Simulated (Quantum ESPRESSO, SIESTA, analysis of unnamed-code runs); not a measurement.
# Ga_Al in AlN (P6_3mc): how far do the levels depend on the basis, the k-points and the program? (SIESTA and Quantum ESPRESSO), part 2 of 4

Question: at which Fermi levels does Ga_Al in AlN (P6_3mc) change its charge, and how much of the answer depends on the basis, the k-points and the program? The model is a cell of 72 host atoms with 1 Al taken out and 1 Ga put in.

SIESTA and Quantum ESPRESSO ; SIESTA numerical-orbital DFT, PBEsol, DZP basis, PseudoDojo 0.4.1 potentials converted to PSML; charged supercells in a uniform background, point-charge correction with alignment at far sites.

So far. Step 2 (Band edges): The gap at this level is 4.15 eV.

## 3. Relaxing each charge state

Level of this step: SIESTA numerical-orbital DFT, PBEsol, DZP basis, PseudoDojo 0.4.1 potentials converted to PSML; relaxation of all atoms of a defect supercell at fixed charge in a uniform background (SIESTA).

Each state starts from the atoms near the defect displaced at random, so that no symmetry of the ideal site is imposed. An odd electron count needs spin polarisation, and the total moment is held fixed to keep the state apart from its neighbours in spin. Charge +1 is shown in full.

File defect.fdf:

```
SystemName                      Al35GaN36
SystemLabel                     defect
NumberOfSpecies                 3
NumberOfAtoms                   72
%block ChemicalSpeciesLabel
  1   13 Al
  2    7 N
  3   31 Ga
%endblock ChemicalSpeciesLabel
LatticeConstant                 1.0 Ang
%block LatticeVectors
     9.367059000    -0.000018000     0.000000000
    -4.683543000     8.112102000     0.000000000
     0.000000000     0.000000000    10.010830000
%endblock LatticeVectors
AtomicCoordinatesFormat         Fractional
%block AtomicCoordinatesAndAtomicSpecies
     0.224694901     0.112659666     0.245065309  1
     0.115777862     0.221070058     0.499512316  1
     0.217045541     0.108729626     0.437653440  2
     0.105540234     0.221710157     0.190570047  2
     0.216611007     0.109335133     0.747801614  1
     0.111111439     0.222221811     0.999630900  1
     0.222222440     0.111110906     0.940357193  2
     0.107819974     0.218156504     0.686792817  2
     0.227414233     0.447485216     0.252289898  1
     0.106322981     0.552387680     0.496570470  1
     0.223394963     0.450168742     0.439393790  2
     0.115097621     0.561447595     0.191454151  2
     0.227973771     0.445491761     0.750171959  1
     0.111111439     0.555555145     0.999630900  1
     0.222222440     0.444444239     0.940357193  2
     0.113621691     0.552828497     0.687726803  2
     0.220119291     0.780212746     0.253007976  1
     0.111111439     0.888888478     0.499630900  1
     0.221424982     0.781578375     0.437342628  2
     0.111110894     0.888889094     0.190357243  2
     0.218933941     0.777437626     0.745586220  1
     0.111111439     0.888888478     0.999630900  1
     0.222222440     0.777777572     0.940357193  2
     0.111110894     0.888889094     0.690357243  2
     0.555555227     0.111111522     0.249630950  1
     0.449822816     0.223290710     0.501542878  1
     0.555555773     0.111110906     0.440357193  2
     0.440906219     0.222732728     0.186867557  2
     0.555555227     0.111111522     0.749630950  1
     0.444444773     0.222221811     0.999630900  1
     0.555555773     0.111110906     0.940357193  2
     0.439099064     0.219524066     0.687870334  2
     0.550164743     0.443418324     0.247779521  1
     0.445836375     0.558030530     0.495059069  3
     0.561492675     0.448774603     0.439935670  2
     0.446567675     0.555892419     0.194996731  2
     0.551720682     0.438720450     0.748018197  1
     0.444444773     0.555555145     0.999630900  1
     0.555555773     0.444444239     0.940357193  2
     0.442596883     0.558072135     0.693870670  2
     0.550834635     0.772499007     0.247941521  1
     0.449353763     0.891968580     0.496667875  1
     0.550670799     0.776799622     0.437637139  2
     0.445907464     0.885773549     0.187104288  2
     0.557207503     0.774499782     0.746732135  1
     0.444444773     0.888888478     0.999630900  1
     0.555555773     0.777777572     0.940357193  2
     0.444443253     0.891268795     0.694827798  2
     0.888888561     0.111111522     0.249630950  1
     0.777778106     0.222221811     0.499630900  1
     0.888889106     0.111110906     0.440357193  2
     0.777777560     0.222222428     0.190357243  2
     0.888888561     0.111111522     0.749630950  1
     0.777778106     0.222221811     0.999630900  1
     0.888889106     0.111110906     0.940357193  2
     0.777777560     0.222222428     0.690357243  2
     0.888888561     0.444444855     0.249630950  1
     0.779847457     0.555356145     0.495070027  1
     0.888889106     0.444444239     0.440357193  2
     0.774106516     0.554217181     0.186372209  2
     0.888888561     0.444444855     0.749630950  1
     0.777778106     0.555555145     0.999630900  1
     0.888889106     0.444444239     0.940357193  2
     0.775854860     0.559387922     0.688807741  2
     0.888219314     0.779478974     0.245045686  1
     0.780834940     0.887318093     0.502856246  1
     0.890142188     0.778366229     0.435467038  2
     0.772404730     0.887924958     0.188515091  2
     0.894113563     0.777571642     0.749878797  1
     0.777778106     0.888888478     0.999630900  1
     0.888889106     0.777777572     0.940357193  2
     0.779843434     0.889358541     0.685681186  2
%endblock AtomicCoordinatesAndAtomicSpecies
%block kgrid.MonkhorstPack
    1   0   0  0.25
    0   1   0  0.25
    0   0   1  0.25
%endblock kgrid.MonkhorstPack
XC.Functional                   GGA
XC.Authors                      PBEsol
PAO.BasisSize                   DZP
PAO.EnergyShift                 0.005 Ry
Mesh.Cutoff                     300 Ry
NetCharge                       1.0
Spin                            polarized
%block DM.InitSpin
    11   0.200
    34   0.200
    35   0.200
    40   0.200
    43   0.200
%endblock DM.InitSpin
Spin.Fix                        true
Spin.Total                      1.0
OccupationFunction              FD
ElectronicTemperature           0.01 eV
MaxSCFIterations                150
SCF.MustConverge                true
SCF.Mixer.Method                Pulay
SCF.Mixer.Weight                0.1
SCF.Mixer.History               10
SCF.DM.Tolerance                3.0e-4
SCF.H.Tolerance                 3.0e-3 eV
WriteForces                     true
Charge.Mulliken                 end
SaveRho                         true
SaveElectrostaticPotential      true
Charge.Hirshfeld                end
Charge.Voronoi                  end
MD.TypeOfRun                    Broyden
MD.Steps                        90
MD.MaxForceTol                  0.04 eV/Ang
MD.MaxDispl                     0.15 Ang
WriteCoorStep                   true
AtomCoorFormatOut               Fractional
```

The run is started by

```bash
OMP_NUM_THREADS=1 siesta defect.fdf > defect.out
```

The log of the run:

```text
Version         : 5.4.2

                           ***********************
                           *  WELCOME TO SIESTA  *
                           ***********************

[...]
reinit: Reading from file defect.fdf

reinit: -----------------------------------------------------------------------
reinit: System Name: Al35GaN36
reinit: -----------------------------------------------------------------------
reinit: System Label: defect
reinit: -----------------------------------------------------------------------

[...]
initatom: Reading input for the pseudopotentials and atomic orbitals ----------
Species number:   1 Atomic number:   13 Label: Al
Species number:   2 Atomic number:    7 Label: N
Species number:   3 Atomic number:   31 Label: Ga

[... pseudopotential checks and orbital generation ...]

prinput: Basis input

PAO.BasisType split

%block ChemicalSpeciesLabel
    1   13 Al                      # Species index, atomic number, species label
    2    7 N                       # Species index, atomic number, species label
    3   31 Ga                      # Species index, atomic number, species label
%endblock ChemicalSpeciesLabel

%block PAO.Basis                 # Define Basis set
# WARNING: This information might be incomplete!
Al                    2                    # Species label, number of l-shells
 n=3   0   2                         # n, l, Nzeta
   6.641      4.635
   1.000      1.000
 n=3   1   2 P   1                   # n, l, Nzeta, Polarization, NzetaPol
   8.738      6.223
   1.000      1.000
N                     2                    # Species label, number of l-shells
 n=2   0   2                         # n, l, Nzeta
   4.265      2.697
   1.000      1.000
 n=2   1   2 P   1                   # n, l, Nzeta, Polarization, NzetaPol
   5.254      3.313
   1.000      1.000
Ga                    4                    # Species label, number of l-shells
 n=4   0   2                         # n, l, Nzeta
   6.217      4.287
   1.000      1.000
 n=4   1   2                         # n, l, Nzeta
[...]
n=3   2   1                         # n, l, Nzeta
   3.373
   1.000
 n=4   2   1                         # n, l, Nzeta
   8.738
   1.000
%endblock PAO.Basis

prinput: ----------------------------------------------------------------------

coor:   Atomic-coordinates input format  =     Fractional

[...]
siesta: System type = bulk

initatomlists: Number of atoms, orbitals, and projectors:     72   941   936

[... echo of the settings ...]

siesta: k-grid: Number of k-points = 1
siesta: k-points from Monkhorst-Pack grid
siesta: k-cutoff (effective) =     4.684 Ang
siesta: k-point supercell and displacements
siesta: k-grid:     1     0     0      0.250
siesta: k-grid:     0     1     0      0.250
siesta: k-grid:     0     0     1      0.250

diag: Algorithm                                     = D&C
diag: Absolute tolerance                            =  0.100E-15
diag: Orthogonalization factor                      =  0.100E-05

superc: Internal auxiliary supercell:     5 x     5 x     3  =      75
superc: Number of atoms, orbitals, and projectors:   5400  70575  70200

                     ====================================
                        Begin Broyden opt. move =      0
                     ====================================

[...]
superc: Internal auxiliary supercell:     5 x     5 x     3  =      75
superc: Number of atoms, orbitals, and projectors:   5400  70575  70200

outcell: Unit cell vectors (Ang):
        9.367059   -0.000018    0.000000
       -4.683543    8.112102    0.000000
        0.000000    0.000000   10.010830

outcell: Cell vector modules (Ang)   :    9.367059    9.367058   10.010830
outcell: Cell angles (23,13,12) (deg):     90.0000     90.0000    120.0002
outcell: Cell volume (Ang**3)        :    760.6875
[...]
Initializing Density Matrix...

[...]
DM filled with atomic data (user-defined):
Note: For starting DM, Qtot, Tr[D*S] =        297.00000000        298.00000000

InitMesh: MESH = 90 x 90 x 108 = 874800
InitMesh: Mesh cutoff (required, used) =   300.000   321.669 Ry

[...]
iscf     Eharris(eV)        E_KS(eV)     FreeEng(eV)     dDmax     Ef_up Ef_dn(eV) dHmax(eV)
   scf:    1   -14061.344168   -14401.577475   -14401.577518  0.748038 -4.388010-10.689375  9.488105
[...]
scf:    2   -13613.567692   -14222.727561   -14222.727652  0.343882 -2.939354 -4.885466 19.164319
[...]
scf:    3   -14582.945591   -14493.884041   -14493.884466  0.239002 -3.408697 -8.587470  4.274937
[...]
scf:    4   -14494.888727   -14494.556260   -14494.556603  0.053608 -3.395163 -8.504356  0.998114
[...]
scf:    5   -14494.621633   -14494.614631   -14494.614980  0.008778 -3.385792 -8.435068  0.281797
[...]
scf:    6   -14494.631433   -14494.624507   -14494.624893  0.005071 -3.390668 -8.427544  0.222329
[...]
scf:    7   -14494.633833   -14494.630802   -14494.631189  0.006511 -3.393486 -8.417613  0.272848
[...]
scf:    8   -14494.630559   -14494.634271   -14494.634665  0.014274 -3.394431 -8.413212  0.307723
[...]
scf:    9   -14494.640861   -14494.638246   -14494.638637  0.003720 -3.399624 -8.408092  0.109194
[...]
iscf     Eharris(eV)        E_KS(eV)     FreeEng(eV)     dDmax     Ef_up Ef_dn(eV) dHmax(eV)
   scf:    1   -14495.691377   -14495.694636   -14495.694797  0.002789 -3.375933 -8.426078  0.032259
[...]
scf:    2   -14495.688020   -14495.692702   -14495.692871  0.001910 -3.378275 -8.424995  0.125190
[...]
scf:    3   -14495.695286   -14495.694833   -14495.694996  0.001524 -3.375471 -8.425876  0.003480
[...]
scf:    4   -14495.694846   -14495.694840   -14495.695003  0.000059 -3.375557 -8.425890  0.001892
     spin moment: {S} , |S| = {        0.0        0.0    1.00000 }     1.00000

SCF Convergence by DM+H criterion
[...]
SCF cycle converged after 4 iterations

[...]
siesta: E_KS(eV) =           -14495.6948

siesta: Atomic forces (eV/Ang):
     1    0.009798   -0.008329    0.012423
     2   -0.003031   -0.005378   -0.008395
     3   -0.004894   -0.009370    0.012993
     4    0.022547   -0.002097   -0.009443
     5    0.006180    0.018487   -0.004106
     6    0.006585   -0.008309   -0.017913
     7    0.007489   -0.005334   -0.007303
     8    0.001940    0.001806    0.000054
     9    0.014852   -0.006633   -0.008398
    10   -0.004571   -0.006652   -0.003705
[...]
68    0.021691   -0.003397    0.005435
    69    0.003615    0.009797   -0.008289
    70    0.004511   -0.001267    0.003905
    71    0.003761    0.008680   -0.007287
    72   -0.006389   -0.000664   -0.001762
   Tot    0.004358    0.001803    0.034011
   Max    0.029927
   Res    0.009193    sqrt( Sum f_i^2 / 3N )
   Max    0.029927    constrained

Stress tensor Voigt[x,y,z,yz,xz,xy] (kbar):      -21.55      -11.10      -10.27       -5.53       -3.46        9.16
[...]
outcoor: Relaxed atomic coordinates (fractional):
    0.22162465    0.11126491    0.24848446   1       1  Al
    0.11024363    0.22130322    0.49902599   1       2  Al
    0.22224857    0.11181630    0.43952721   2       3  N
    0.11051856    0.22195238    0.18951897   2       4  N
    0.22158557    0.11052076    0.74888063   1       5  Al
    0.11020399    0.22160161    0.99897990   1       6  Al
    0.22155076    0.11125082    0.93963532   2       7  N
    0.11118359    0.22195806    0.68978474   2       8  N
    0.22120179    0.44423842    0.24760257   1       9  Al
    0.11039748    0.55613789    0.49891515   1      10  Al
    0.21676883    0.44213004    0.43837286   2      11  N
    0.11113998    0.55632041    0.18974238   2      12  N
    0.22046204    0.44334315    0.74977293   1      13  Al
    0.11080322    0.55599762    0.99892310   1      14  Al
    0.22145678    0.44448971    0.94068246   2      15  N
    0.11134343    0.55529327    0.68977268   2      16  N
    0.22190133    0.77839526    0.24897204   1      17  Al
    0.11101138    0.88924121    0.49845109   1      18  Al
    0.22252658    0.77862152    0.44006198   2      19  N
    0.11104600    0.88906970    0.18946338   2      20  N
[...]
0.44453363    0.55598142    0.49911052   3      34  Ga
[...]
0.77781408    0.55539509    0.99849808   1      62  Al
[...]
0.77807988    0.55519295    0.68962669   2      64  N
    0.88837633    0.77785642    0.24817835   1      65  Al
    0.77939426    0.89003069    0.49896671   1      66  Al
    0.88892382    0.77815305    0.43913679   2      67  N
    0.77789168    0.88914554    0.18933696   2      68  N
    0.88867845    0.77736455    0.74888531   1      69  Al
    0.77791299    0.88929200    0.99869667   1      70  Al
    0.88845450    0.77787445    0.93975749   2      71  N
    0.77819851    0.88856745    0.68974493   2      72  N

[...]
siesta: Final energy (eV):
siesta:  Band Struct. =   -4081.566543
siesta:       Kinetic =    9581.465166
siesta:       Hartree =    3671.674658
[...]
siesta:         Exch. =   -4206.322532
siesta:         Corr. =    -424.627455
[...]
siesta:   Exch.-corr. =   -4630.949987
siesta:  Ion-electron =  -16198.777959
siesta:       Ion-ion =   -6919.106719
[...]
siesta:         Total =  -14495.694840
siesta:      Fermi_up =      -3.375557
siesta:      Fermi_dn =      -8.425890

siesta: Stress tensor (static) (eV/Ang**3):
siesta:    -0.013452    0.005715   -0.002162
siesta:     0.005715   -0.006931   -0.003454
siesta:    -0.002162   -0.003454   -0.006410

siesta: Cell volume =        760.687471 Ang**3

siesta: Pressure (static):
siesta:                Solid            Molecule  Units
siesta:           0.00009727          0.00009772  Ry/Bohr**3
siesta:           0.00893109          0.00897258  eV/Ang**3
siesta:          14.30917981         14.37566218  kBar

[...]
mulliken: Qtot =      149.000

[...]
mulliken: Qtot =      148.000

Mulliken Atomic Populations:
Atom #   charge [q] valence [e]      Sz [e]  Species
     1     0.208036    2.791964   -0.000358  Al
     2     0.206278    2.793722   -0.000633  Al
     3    -0.199652    5.199652    0.024462  N
     4    -0.195261    5.195261    0.025202  N
     5     0.205917    2.794083   -0.000394  Al
     6     0.220973    2.779027   -0.000107  Al
     7    -0.199715    5.199715    0.022968  N
     8    -0.198543    5.198543    0.023875  N
     9     0.215978    2.784022    0.000572  Al
    10     0.201340    2.798660   -0.000513  Al
    11    -0.384624    5.384624    0.035231  N
    12    -0.196310    5.196310    0.032120  N
    13     0.197264    2.802736   -0.000667  Al
    14     0.218797    2.781203   -0.000142  Al
    15    -0.200601    5.200601    0.037442  N
    16    -0.196163    5.196163    0.027520  N
    17     0.203081    2.796919   -0.000535  Al
    18     0.244532    2.755468   -0.000473  Al
    19    -0.200049    5.200049    0.026794  N
    20    -0.194768    5.194768    0.023947  N
[...]
34     1.332729   11.667271   -0.003057  Ga
[...]
62     0.217567    2.782433   -0.000108  Al
[...]
64    -0.198138    5.198138    0.025712  N
    65     0.206325    2.793675   -0.000958  Al
    66     0.205917    2.794083   -0.000647  Al
    67    -0.199048    5.199048    0.021836  N
    68    -0.195657    5.195657    0.028224  N
    69     0.206775    2.793225    0.000056  Al
    70     0.218123    2.781877   -0.000224  Al
    71    -0.202001    5.202001    0.026290  N
    72    -0.198377    5.198377    0.022106  N
 Total     1.000000                1.000000

[...]
Job completed
```

The steps and moves of this run count from the displaced start.

Relaxation path:

```csv
step,energy less that of the first step (eV),largest force (eV/Å)
0,0.0000,1.7957
1,-0.7918,0.8888
2,-0.9967,0.2291
3,-1.0269,0.1483
4,-1.0443,0.0949
5,-1.0518,0.0607
6,-1.0558,0.0327
```

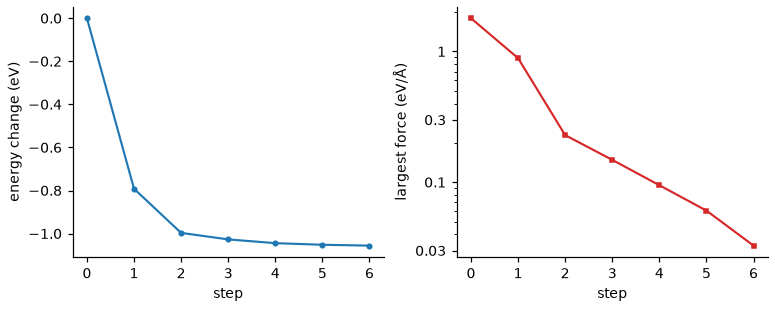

Energy and largest force along the relaxation.

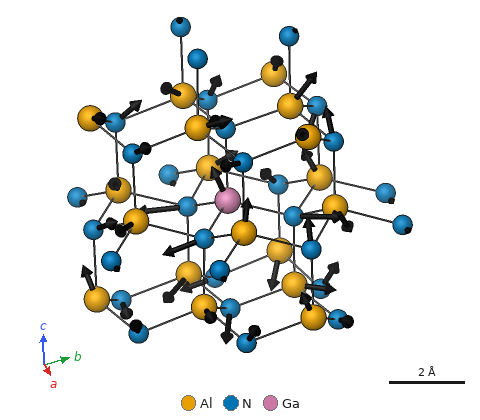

Displacements in the relaxation near the centre, exaggerated; the longest in the cell stands for 0.07 Å.

The atoms that moved most (Å):

```csv
atom,dx,dy,dz,length
N43,0.041,0.061,0.007,0.073
N11,-0.024,-0.065,-0.010,0.070
Al9,-0.043,-0.026,-0.047,0.069
Al13,-0.060,-0.017,-0.004,0.063
Al45,-0.028,0.037,0.032,0.056
N35,0.002,-0.053,-0.017,0.056
N48,0.017,-0.021,-0.048,0.055
N36,-0.019,-0.004,-0.052,0.055
```

Neighbours of Ga34 at the end:

```csv
atom,distance (Å)
N35,1.944
N11,1.945
N43,1.949
N40,1.974
Al45,3.095
N36,3.096
Al37,3.097
Al41,3.098
Al13,3.099
Al33,3.101
Al9,3.102
Al10,3.131
Al42,3.132
Al66,3.133
Al2,3.133
Al58,3.134
```

Energies on the run's own zero. States near gap, by row:

```csv
spin,k,band,energy (eV),filled by count
up,0,145,-8.768,1
up,0,146,-8.579,1
up,0,147,-8.569,1
up,0,148,-8.552,1
up,0,149,-8.431,1
up,0,150,-3.071,0
up,0,151,-3.018,0
up,0,152,-2.841,0
up,0,153,-2.741,0
down,0,144,-8.757,1
down,0,145,-8.746,1
down,0,146,-8.555,1
down,0,147,-8.518,1
down,0,148,-8.496,1
down,0,149,-8.357,0
down,0,150,-3.066,0
down,0,151,-3.014,0
down,0,152,-2.826,0
```

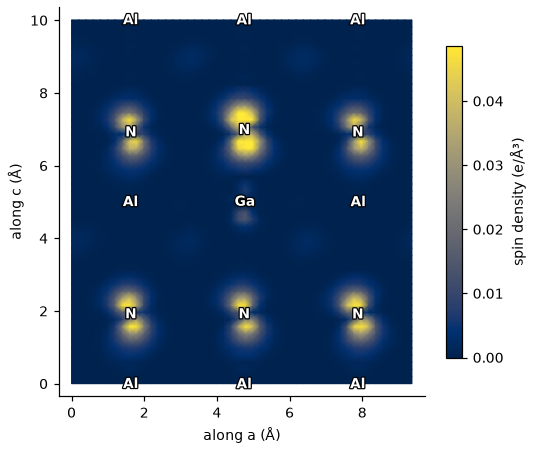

Spin density in the ac plane at fractional y = 0.556, through the centre, with atoms of Al and N and Ga within 0.45 Å of it.

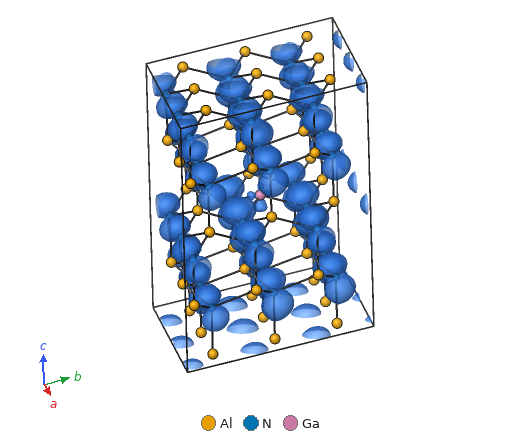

Surface of spin density = 0.0041 e/Å³, which holds about 70 % of the integral of its size.

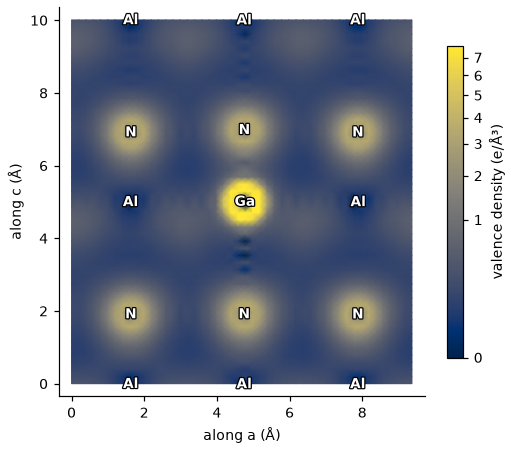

Valence density in the ac plane at fractional y = 0.556, through the centre, with atoms of Al and N and Ga within 0.45 Å of it. It is the smooth field of the valence electrons, not physical close to the nuclei. The colour scale is stretched toward low values.

The states that were run, at one point at (¼, ¼, ¼), on 1 MPI rank of Arm Neoverse V2, shared host:

```csv
charge,moment (μB),outcome,structures computed,largest displacement of a host atom from its site (Å),lowest empty less highest filled level (eV)
0,0,converged,7,0.06,5.28
+1,1,converged,7,0.07,0.07
−1,1,converged,7,0.08,0.11
```

Against the host's sites the lattice moves most at charge −1 (0.08 Å); the smallest move among the states is 0.06 Å.

(Part 2 of 4 ends here.)

[Logs are printed without paths, hosts, clocks, repeated set-up lines and the standing remarks that a program may print on its own settings, such as how far it seeks lower states.]

[Hosts, paths, dates, database ids (printed as entryN), source tags and the programs' standing remarks are cut or masked in the printed files.]

[For some hosts the program warned that the k-mesh of the response run may be too coarse for force constants and the static dielectric constant; such warnings are not shown here.]

[Charge tables in the logs are Mulliken or Hirshfeld populations, whose sizes and signs can differ; where basis functions stand at a vacancy, SIESTA counts their charge against the missing atom's valence.]

[In relaxation paths of CP2K, step 0 can be the structure after the first move, since the trajectory file begins there, and the last row can be the final structure solved once more.]

[This study's Quantum ESPRESSO runs used version 7.5.]
